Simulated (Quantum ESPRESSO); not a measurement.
# NaH: infrared lines

NaH in the cubic space group Fm3̄m, with a = 4.837 Å. Zone-centre modes computed with PBE in Quantum ESPRESSO (a plane-wave cutoff of 816 eV and 8 × 8 × 8 k-points), at the computed lattice constants. Each line is drawn with a width of 8 cm⁻¹, chosen for the plot; the lines are those of transverse modes, and the longitudinal ones of polar modes lie higher.

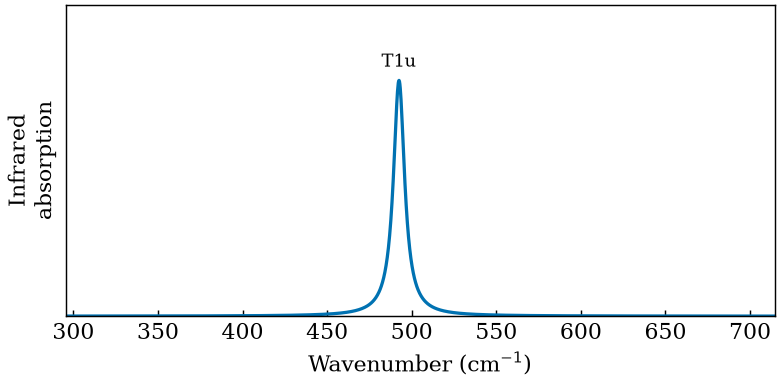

With two atoms in the primitive cell there are 3 optical modes. The two transverse ones lie at 492.5 cm⁻¹; the longitudinal one is lifted by its electric field.

Measured cost of this study's runs, whether or not they are used above (PBE, NaH, 2 atoms, k-mesh 8×8×8, cutoff 60 Ry), on shared hosts:

| program | run | q-mesh | hardware | wall time |
| --- | --- | --- | --- | --- |
| Quantum ESPRESSO's pw.x | SCF | – | 4 MPI ranks of AMD EPYC 9R45 (Zen 5) | 2.1 s |
| Quantum ESPRESSO's ph.x | phonons by linear response | 4×4×4 | 4 MPI ranks of AMD EPYC 9R45 (Zen 5) | 3.5 min |
| Quantum ESPRESSO's dynmat.x | zone-centre modes, IR and Raman | – | 1 thread of AMD EPYC 9R45 (Zen 5) | 0.57 s |

Each time is that of one step. Some steps read the files of earlier runs, which need not all be listed here.

[This study's Quantum ESPRESSO runs used version 7.5.]
